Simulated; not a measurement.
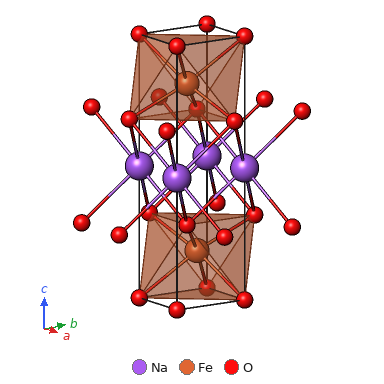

System: NaFe₂O₃, space group P-3m1 (No. 164). The picture shows the conventional cell.

Starting cell:
```yaml
crystal:
  lattice:
    - [3.09880, 0.00000, 0.00000]
    - [-1.54940, 2.68360, 0.00000]
    - [0.00000, 0.00000, 7.71480]
  atoms:
    - { symbol: Na, position: [0.00000, 0.00000, 0.50000] }
    - { symbol: Fe, position: [0.33333, 0.66667, 0.16910] }
    - { symbol: Fe, position: [0.66667, 0.33333, 0.83090] }
    - { symbol: O, position: [0.33333, 0.66667, 0.70570] }
    - { symbol: O, position: [0.66667, 0.33333, 0.29430] }
    - { symbol: O, position: [0.00000, 0.00000, 0.00000] }
```

Method: volume, enthalpy and cell of a crystal along a series of hydrostatic pressures at zero temperature, keeping its symmetry; changes are against the given cell; the k mesh follows the cell and the gap; plane waves with PAW datasets, Γ-centred k mesh. Level: r2SCAN, collinear spin. Hubbard U_eff: Fe d 5.3 eV. The state reached is ferromagnetic.

wave cutoff 500 eV; occupations Gaussian; k mesh at zero pressure 12×12×6; smearing width at zero pressure 0.1 eV.

The change of b equals the change of a.

Describe the result: the volume change, change of a and change of c against applied pressure. The applied pressure takes the values −3, 0, 3, 8 GPa.

The volume change falls from 2.42 % at applied pressure −3 GPa to −5.22 % at 8 GPa. The change of a falls from 0.65 % at applied pressure −3 GPa to −1.47 % at 8 GPa. The change of c falls from 1.11 % at applied pressure −3 GPa to −2.38 % at 8 GPa. The solid is metallic at every point.

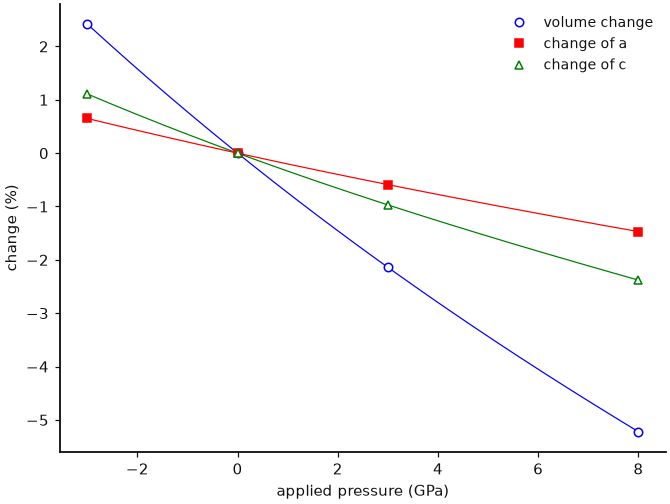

Limits of the calculation: another magnetic order may lie lower; bands overlap; given moment on shells; state may not be the lowest.

Timing: 4 timed runs behind this (inputs of 6 atoms) took 4.7 to 5.7 min of wall time each, on one thread of Arm Neoverse V1. Of these: r2SCAN+U cell relaxation, 4.7 min. Launch command: `dft run input.yaml --threads 1 --pin off --max-ram 2560MiB --backend cpu --events-out ev --progress --plain --runs-dir out`. The hosts were shared, and the program was a development build.
